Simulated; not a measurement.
# Single-point calculation, with input and output: C2H7AlClF

C2H7AlClF, computed with RKS PBE0-D4/def2-TZVPP.

The geometry is the product side of a reaction. The reaction was set up to form Al1–Cl6 and C2–H5 and to break Al1–C2 and H5–Cl6 (atoms counted from 1 in the order of the input); sticks are drawn by distance alone. The geometry comes from this level: PBE0-D4/def2-TZVP.

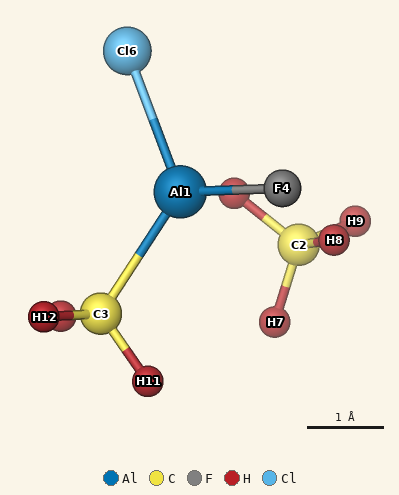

The structure as given in the input (ball-and-stick view, seen at a tilt; atoms are numbered from 1 in the order of the input). Sticks mark near contacts.

Input
```yaml
crystal:
  periodic: [false, false, false]
  atoms:
    - {symbol: Al, position_ang: [-1.273393, -0.156100, 0.070399]}
    - {symbol: C, position_ang: [1.293881, 0.518147, 1.155197]}
    - {symbol: C, position_ang: [-0.482977, -0.645655, -1.619243]}
    - {symbol: F, position_ang: [-1.518365, -1.275985, 1.257568]}
    - {symbol: H, position_ang: [0.656707, 1.304213, 0.736499]}
    - {symbol: Cl, position_ang: [-2.222481, 1.691263, 0.365286]}
    - {symbol: H, position_ang: [1.974486, 0.149887, 0.390112]}
    - {symbol: H, position_ang: [0.718900, -0.313612, 1.573604]}
    - {symbol: H, position_ang: [1.854507, 0.967343, 1.974428]}
    - {symbol: H, position_ang: [0.030434, 0.201522, -2.079621]}
    - {symbol: H, position_ang: [0.227599, -1.467585, -1.506865]}
    - {symbol: H, position_ang: [-1.259198, -0.973438, -2.317461]}
basis:
  gaussian: {orbitals: def2-TZVPP}
hamiltonian: {xc: pbe0, dispersion: d4}
output: {orbitals: {seedname: orbitals}}
```

Machine: 8 threads of Arm Neoverse V2, 23 GiB of memory available, shared host.

Launch command:
```bash
dft run in.yaml --threads 8 --pin off --events-out ev --progress --plain --max-ram 19148MiB
```

Log
```
Functional definition: PBE0
  name "PBE0"
  cite "Adamo & Barone, J. Chem. Phys. 110, 6158 (1999) doi:10.1063/1.478522"
  cite "Perdew, Burke & Ernzerhof, Phys. Rev. Lett. 77, 3865 (1996) doi:10.1103/PhysRevLett.77.3865"
  parent pbe
  parameter a = 0.25
  parameter kappa = 0.804
  parameter beta = 0.06672455060314922
  exchange = (1 - a)*pbe_x(kappa = kappa, mu = beta*pi^2/3) + a*exact_x
  correlation = pbe_c(beta = beta)
1554 factors; their error is unknown
mean field evaluation 1: about -24008.1555 eV, gradient 7.5e1 eV
mean field evaluation 2: about -24003.5274 eV, gradient 8.7e1 eV
mean field evaluation 4: about -24019.3182 eV, gradient 3.7e0 eV
mean field evaluation 8: about -24019.3434 eV, gradient 5.6e-2 eV
mean field evaluation 16: about -24019.3862 eV, gradient 3.5e-5 eV
mean field -24019.38622471 eV, -882.6961628335 hartree, gradient 3.5e-5 eV, S^2 0.000000; 0 other end points of the search recorded, 0 dependent functions left out
reference -24019.38625979 eV, -882.6961641224 hartree; 29, 29 occupied and 246, 246 virtual orbitals, 1554 factors
Total energy: -24019.58422807 eV, -882.7034393226 hartree
```

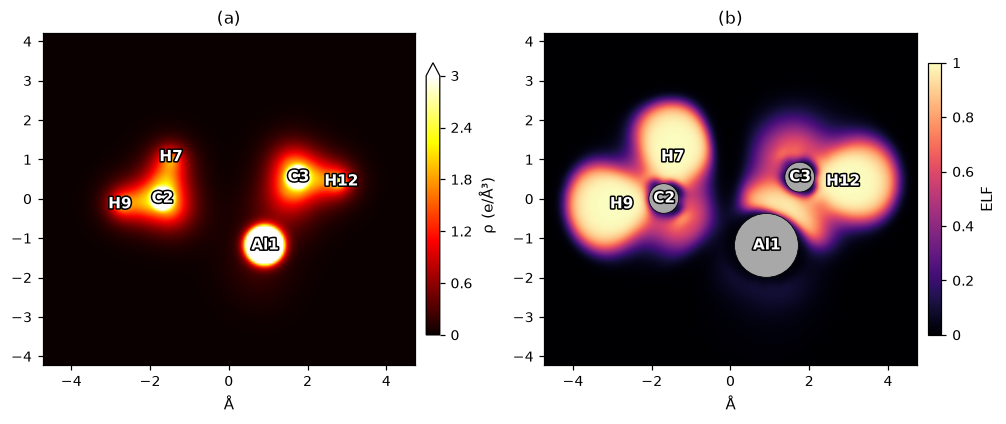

(a) electron density; (b) ELF on the plane of atoms Al1, C3 and H12. Grey discs, where drawn, cover atomic cores.

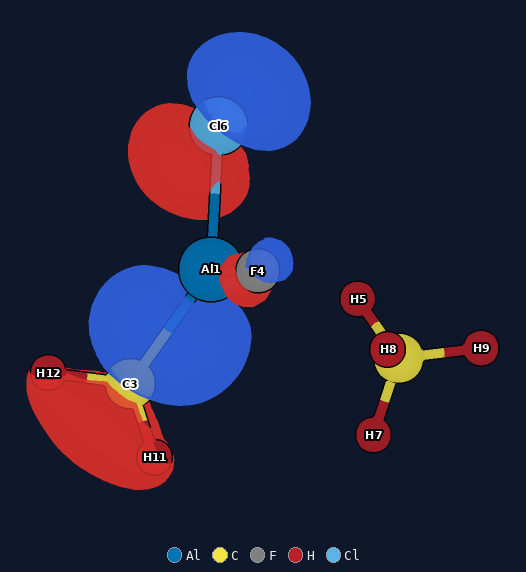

One frontier orbital at ±0.15 Å⁻³ᐟ² (blue and red are the two phases), seen at an oblique angle. The HOMO, at −8.80 eV. Its weight (Hirshfeld) is mainly on C3 (35 %), Cl6 (35 %) and Al1 (15 %).

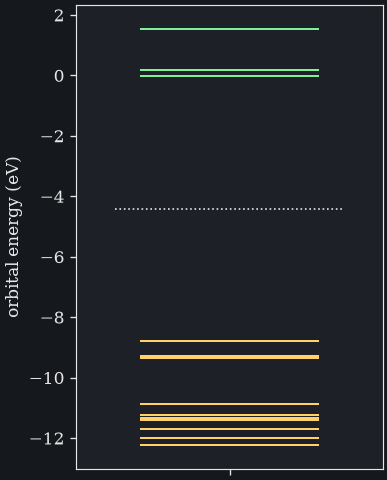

Orbital energies near the frontier; the dotted line parts filled from empty levels, and levels within 0.02 eV of each other stand side by side. Highest filled −8.80 eV, lowest empty −0.03 eV, 8.77 eV apart.

Results in brief

```tsv
quantity	value
outcome	converged
total energy	−24019.5842 eV
mean-field energy	−24019.3863 eV
dispersion energy	−0.1980 eV
SCF solution under orbital rotations	stable
HOMO	−8.80 eV
LUMO	−0.03 eV
wall time	1.7 s (CPU time 12 s)
peak memory	0.78 GiB
```
